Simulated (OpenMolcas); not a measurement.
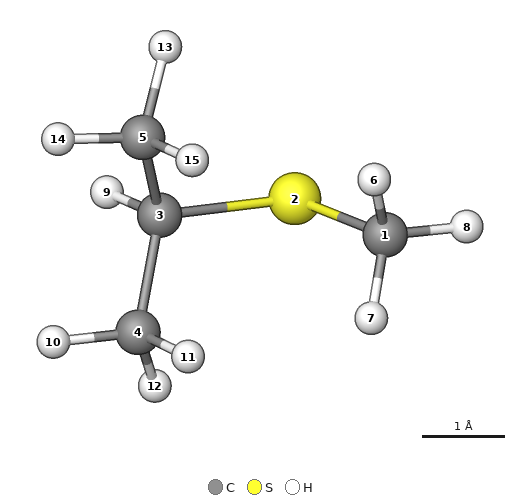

Fig. 1: The structure as given in the input (ball-and-stick view, seen at a tilt; atoms are numbered from 1 in the order of the input).

Run report: C4H10S, single-point calculation (part 1 of 3)

The run: single-point calculation of C4H10S, SMILES CSC(C)C. Method and program: B3P86/ANO-XS-VDZ, UKS, DKH2 (OpenMolcas 26.06).

A bond length was changed on purpose from its optimised value.

The input:
```
&gateway
coord
15
angstrom
C       -1.852156      -0.845099       0.320061
S       -0.387136      -0.787239       1.392901
C        0.862664       0.056461       0.337681
C        1.202634      -0.768249      -0.892309
C        0.435444       1.472781      -0.009439
H       -2.171986       0.161511       0.069691
H       -1.638286      -1.422559      -0.573689
H       -2.622616      -1.340249       0.901501
H        1.726764       0.088421       1.006991
H        2.055254      -0.328259      -1.406749
H        0.365074      -0.793639      -1.586659
H        1.455444      -1.787659      -0.609949
H        0.116770       2.068220       0.978120
H        1.261394       2.000941      -0.482479
H       -0.403756       1.466951      -0.702309
basis = ANO-XS-VDZ
group = NoSym
&seward
relativistic = R02E00
&scf
uhf
ksdft = HYB_GGA_XC_B3P86
scramble = 0.2
prorbitals = 1 1
```

Run on 1 thread of AMD EPYC (Zen 3), 16 GiB of memory available, shared host.

Command:
```bash
export MOLCAS_MEM=1860
pymolcas job.inp > job.log
```

What the program printed:
```
--- Start Module: gateway ---

                                              &GATEWAY

                       available to each process: 1.9 GB of memory, 1 thread

++    Symmetry information:
      ---------------------

                    Character Table for C1

                             E
                    a        1  x, y, xy, Rz, z, xz, Ry, yz, Rx, I
--

++    Basis set information:
      ----------------------

      Basis set label: C.ANO-XS...3S2P.

      Electronic valence basis set:
      ------------------
      Associated Effective Charge   6.000000 au
      Associated Actual Charge      6.000000 au
      Nuclear Model: Finite nucleus - Gaussian distribution
        Gaussian exponent, Xi/bohr**(-2):  6.80775E+08

      Shell  nPrim  nBasis  Cartesian Spherical Contaminant
         s       8       3        X
         p       4       2        X

      Basis set label: S.ANO-XS...4S3P.

      Electronic valence basis set:
      ------------------
      Associated Effective Charge  16.000000 au
      Associated Actual Charge     16.000000 au
      Nuclear Model: Finite nucleus - Gaussian distribution
        Gaussian exponent, Xi/bohr**(-2):  4.04080E+08

      Shell  nPrim  nBasis  Cartesian Spherical Contaminant
         s      11       4        X
         p       7       3        X

      Basis set label: C.ANO-XS...3S2P.

      Electronic valence basis set:
      ------------------
      Associated Effective Charge   6.000000 au
      Associated Actual Charge      6.000000 au
      Nuclear Model: Finite nucleus - Gaussian distribution
        Gaussian exponent, Xi/bohr**(-2):  6.80775E+08

      Shell  nPrim  nBasis  Cartesian Spherical Contaminant
         s       8       3        X
         p       4       2        X

      Basis set label: H.ANO-XS...2S.

      Electronic valence basis set:
      ------------------
      Associated Effective Charge   1.000000 au
      Associated Actual Charge      1.000000 au
      Nuclear Model: Finite nucleus - Gaussian distribution
        Gaussian exponent, Xi/bohr**(-2):  2.12482E+09

      Shell  nPrim  nBasis  Cartesian Spherical Contaminant
         s       4       2        X
--

++    Molecular structure info:
      -------------------------

                    ************************************************
                    **** Cartesian Coordinates / bohr, angstrom ****
                    ************************************************

     Center  Label                x              y              z                     x              y              z
        1      C1              -3.500068      -1.597006       0.604828             -1.852156      -0.845099       0.320061
        2      S2              -0.731581      -1.487666       2.632201             -0.387136      -0.787239       1.392901
        3      C3               1.630199       0.106696       0.638125              0.862664       0.056461       0.337681
        4      C4               2.272649      -1.451780      -1.686220              1.202634      -0.768249      -0.892309
        5      C5               0.822870       2.783153      -0.017837              0.435444       1.472781      -0.009439
        6      H6              -4.104459       0.305212       0.131697             -2.171986       0.161511       0.069691
        7      H7              -3.095912      -2.688247      -1.084115             -1.638286      -1.422559      -0.573689
        8      H8              -4.956026      -2.532704       1.703590             -2.622616      -1.340249       0.901501
        9      H9               3.263111       0.167091       1.902937              1.726764       0.088421       1.006991
       10      H10              3.883867      -0.620320      -2.658370              2.055254      -0.328259      -1.406749
       11      H11              0.689890      -1.499760      -2.998351              0.365074      -0.793639      -1.586659
       12      H12              2.750391      -3.378186      -1.152637              1.455444      -1.787659      -0.609949
       13      H13              0.220663       3.908369       1.848379              0.116770       2.068220       0.978120
       14      H14              2.383689       3.781230      -0.911753              1.261394       2.000941      -0.482479
       15      H15             -0.762988       2.772136      -1.327172             -0.403756       1.466951      -0.702309

                    ***************************************
                    *    InterNuclear Distances / bohr    *
                    ***************************************

               1 C1            2 S2            3 C3            4 C4            5 C5            6 H6
    1 C1       0.000000
    2 S2       3.433179        0.000000
    3 C3       5.405862        3.477979        0.000000
    4 C4       6.212427        5.260746        2.871266        0.000000
    5 C5       6.185571        5.261076        2.871496        4.777030        0.000000
    6 H6       2.051237        4.565439        5.760397        6.859981        5.517347        0.000000
    7 H7       2.051018        4.565355        5.754471        5.541915        6.813957        3.384695
    8 H8       2.050030        4.449759        7.174957        8.056857        8.038487        3.354069
    9 H9       7.108988        4.384930        2.066350        4.060026        4.060533        7.578750
   10 H10      8.131720        7.074235        4.058873        2.057287        5.284481        8.512017
   11 H11      5.527033        5.807224        4.085197        2.056482        5.219626        6.003407
   12 H12      6.732719        5.479342        4.075053        2.055234        6.554784        7.887071
   13 H13      6.760134        5.535192        4.231339        6.740566        2.260869        5.885272
   14 H14      8.114434        7.072891        4.058580        5.291175        2.057037        7.434215
   15 H15      5.505781        5.815800        4.085866        5.213969        2.056556        4.402208

               7 H7            8 H8            9 H9           10 H10          11 H11          12 H12
    7 H7       0.000000
    8 H8       3.354924        0.000000
    9 H9       7.583707        8.653487        0.000000
   10 H10      7.447947       10.041296        4.670212        0.000000
   11 H11      4.405575        7.419676        5.781219        3.330239        0.000000
   12 H12      5.887271        8.262065        4.708334        3.340334        3.343771        0.000000
   13 H13      7.944466        8.264774        4.822512        7.364705        7.277282        8.276443
   14 H14      8.479969       10.028819        4.664533        4.967378        5.925514        7.172847
   15 H15      5.942843        7.410020        5.781811        5.905430        4.811735        7.085249

              13 H13          14 H14          15 H15
   13 H13      0.000000
   14 H14      3.509013        0.000000
   15 H15      3.513221        3.330529        0.000000

                    *******************************************
                    *    InterNuclear Distances / angstrom    *
                    *******************************************

               1 C1            2 S2            3 C3            4 C4            5 C5            6 H6
    1 C1       0.000000
    2 S2       1.816760        0.000000
    3 C3       2.860659        1.840467        0.000000
    4 C4       3.287475        2.783867        1.519408        0.000000
    5 C5       3.273263        2.784041        1.519530        2.527895        0.000000
    6 H6       1.085468        2.415926        3.048271        3.630146        2.919654        0.000000
    7 H7       1.085352        2.415882        3.045135        2.932655        3.605791        1.791103
    8 H8       1.084829        2.354711        3.796823        4.263505        4.253784        1.774897
    9 H9       3.761915        2.320405        1.093465        2.148473        2.148741        4.010502
   10 H10      4.303121        3.743524        2.147863        1.088669        2.796427        4.504365
   11 H11      2.924780        3.073050        2.161793        1.088243        2.762107        3.176866
   12 H12      3.562802        2.899543        2.156425        1.087583        3.468643        4.173658
   13 H13      3.577309        2.929097        2.239128        3.566954        1.196400        3.114352
   14 H14      4.293973        3.742813        2.147708        2.799969        1.088537        3.934017
   15 H15      2.913534        3.077589        2.162147        2.759114        1.088283        2.329548

               7 H7            8 H8            9 H9           10 H10          11 H11          12 H12
    7 H7       0.000000
    8 H8       1.775350        0.000000
    9 H9       4.013125        4.579228        0.000000
   10 H10      3.941284        5.313625        2.471370        0.000000
   11 H11      2.331330        3.926323        3.059289        1.762287        0.000000
   12 H12      3.115410        4.372097        2.491543        1.767629        1.769448        0.000000
   13 H13      4.204030        4.373530        2.551964        3.897234        3.850972        4.379705
   14 H14      4.487406        5.307022        2.468364        2.628623        3.135647        3.795707
   15 H15      3.144817        3.921214        3.059602        3.125019        2.546260        3.749352

              13 H13          14 H14          15 H15
   13 H13      0.000000
   14 H14      1.856890        0.000000
   15 H15      1.859116        1.762440        0.000000

                    **************************************
                    *    Valence Bond Angles / degree    *
                    **************************************
                          Atom centers                 Phi
                      6 H6       1 C1       7 H7       111.19
                      6 H6       1 C1       8 H8       109.73
                      7 H7       1 C1       8 H8       109.78
                      4 C4       3 C3       5 C5       112.58
                      4 C4       3 C3       9 H9       109.55
                      5 C5       3 C3       9 H9       109.56
                      3 C3       4 C4      10 H10      109.78
                      3 C3       4 C4      11 H11      110.91
                      3 C3       4 C4      12 H12      110.52
                     10 H10      4 C4      11 H11      108.10
                     10 H10      4 C4      12 H12      108.63
                     11 H11      4 C4      12 H12      108.83
                      3 C3       5 C5      13 H13      110.50
                      3 C3       5 C5      14 H14      109.77
                      3 C3       5 C5      15 H15      110.93
                     13 H13      5 C5      14 H14      108.62
                     13 H13      5 C5      15 H15      108.83
                     14 H14      5 C5      15 H15      108.12

           ***************************************************************
           *              Valence Dihedral Angles / degree               *
           ***************************************************************
                    Atom centers                       Phi1     Phi2     Theta
           5 C5       3 C3       4 C4      10 H10       112.58   109.78    63.01
           5 C5       3 C3       4 C4      11 H11       112.58   110.91   -56.39
           5 C5       3 C3       4 C4      12 H12       112.58   110.52  -177.18
           9 H9       3 C3       4 C4      10 H10       109.55   109.78   -59.15
           9 H9       3 C3       4 C4      11 H11       109.55   110.91  -178.55
           9 H9       3 C3       4 C4      12 H12       109.55   110.52    60.66
           4 C4       3 C3       5 C5      13 H13       112.58   110.50   176.74
           4 C4       3 C3       5 C5      14 H14       112.58   109.77   -63.48
           4 C4       3 C3       5 C5      15 H15       112.58   110.93    55.95
           9 H9       3 C3       5 C5      13 H13       109.56   110.50   -61.10
           9 H9       3 C3       5 C5      14 H14       109.56   109.77    58.68
           9 H9       3 C3       5 C5      15 H15       109.56   110.93   178.10
--

            Nuclear Potential Energy            242.94209275 au

--- Stop Module: gateway /rc=_RC_ALL_IS_WELL_ ---

--- Start Module: seward ---

                                              &SEWARD

                       available to each process: 1.9 GB of memory, 1 thread

               SEWARD will generate:
                  Multipole Moment integrals up to order  2
                  Kinetic Energy integrals
                  Nuclear Attraction integrals (finite nuclei - Gaussian type)
                  One-Electron Hamiltonian integrals
                  Velocity integrals
                  Relativistic Douglas-Kroll-Hess integrals:
                    - Parametrization         : EXP
                    - DKH order of Hamiltonian: 2
                    - DKH order of Properties : 0
                         - multipole moment operators
                         - electric potential operators
                         - contact operators
                  Orbital angular momentum around ( -0.0934  -0.5470   0.8222 )
                  Velocity quadrupole around ( -0.0934  -0.5470   0.8222 )
                  Two-Electron Repulsion integrals

                   Integrals are discarded if absolute value <: 1.00E-14
                   Integral cutoff threshold is set to       <: 1.00E-16

            Nuclear Potential Energy            242.94209275 au

      Basis set specifications :
      Symmetry species         a
      Basis functions           69

--- Stop Module: seward /rc=_RC_ALL_IS_WELL_ ---
--- Module seward spent 3 seconds ---

--- Start Module: scf ---

                                                &SCF

                       available to each process: 1.9 GB of memory, 1 thread

++    Input section:
      --------------

      Header of the integral files:

      Cartesian coordinates in angstrom:
      -----------------------------------------------------
      No.  Label        X            Y            Z
      -----------------------------------------------------
       1   C1        -1.85215600  -0.84509900   0.32006100
       2   S2        -0.38713600  -0.78723900   1.39290100
       3   C3         0.86266400   0.05646100   0.33768100
       4   C4         1.20263400  -0.76824900  -0.89230900
       5   C5         0.43544400   1.47278100  -0.00943900
       6   H6        -2.17198600   0.16151100   0.06969100
       7   H7        -1.63828600  -1.42255900  -0.57368900
       8   H8        -2.62261600  -1.34024900   0.90150100
       9   H9         1.72676400   0.08842100   1.00699100
      10   H10        2.05525400  -0.32825900  -1.40674900
      11   H11        0.36507400  -0.79363900  -1.58665900
      12   H12        1.45544400  -1.78765900  -0.60994900
      13   H13        0.11677000   2.06822000   0.97812000
      14   H14        1.26139400   2.00094100  -0.48247900
      15   H15       -0.40375600   1.46695100  -0.70230900
      -----------------------------------------------------
      Nuclear repulsion energy =  242.94209275
--

++    Orbital specifications:
      -----------------------

      Symmetry species               1
                                     a
      Frozen orbitals                0
      Occupied orbitals alpha       25
      Occupied orbitals beta        25
      Secondary orbitals alpha      44
      Secondary orbitals beta       44
      Deleted orbitals               0
      Total number of orbitals      69
      Number of basis functions     69
--

      Molecular charge                           0.000

      Numerical integration parameters
      --------------------------------
      Radial quadrature type:                         MHL
      Size of radial grid:                            75
      Lebedev angular grid:                           29
      Angular grid pruned with the crowding factor:  3.00E+00
                                 and fading factor:  6.00E+00
      Screening threshold for integral computation:   1.00E-11
      Radial quadrature accuracy:                     1.00E-25
      Maximum batch size:                             128
      AO values are stored on disk
      The same grid will be used for all iterations.

      DFT functional specifications
      -----------------------------
      Using Libxc version: 6.2.2
      Please cite the following reference:
      S. Lehtola, C. Steigemann, M. J.T. Oliveira, and M. A.L. Marques.,  SoftwareX 7, 1–5 (2018) doi:10.1016/j.softx.2017.11.002

      * B3P86
        - Defined through Gaussian implementation. doi:

++    Optimization specifications:
      ----------------------------

      SCF Algorithm: Conventional USCF
      D(i)-D(i-1) density differences are used
      Number of density matrices in core                 5
      Maximum number of NDDO SCF iterations            400
      Maximum number of HF SCF iterations              400
      Threshold for SCF energy change             1.00E-09
      Threshold for density matrix                1.00E-04
      Threshold for Fock matrix                   1.50E-04
      Threshold for linear dependence             1.00E-09
      Threshold at which DIIS is turned on        1.50E-01
      Maximum depth in the DIIS procedure                5
      Maximum depth in the BFGS Hessian update          30
      Threshold at which QNR/C2DIIS is turned on  7.50E-02
      Threshold for Norm(delta) (QNR/C2DIIS)      1.00E-03
      All orbitals punched on: UHFORB
--

      Input vectors read from INPORB
      Orbital file label: *Guess orbitals
      Start orbitals are scrambled in order to introduce symmetry breaking

++ Convergence information
                               UHF [...]      iterations: Energy and convergence statistics
```

Time and hardware: the OpenMolcas run behind this (15 atoms in its input) took 29 s (wall time) on one thread of AMD EPYC 7R43 (Zen 3). The machine was shared with other jobs.
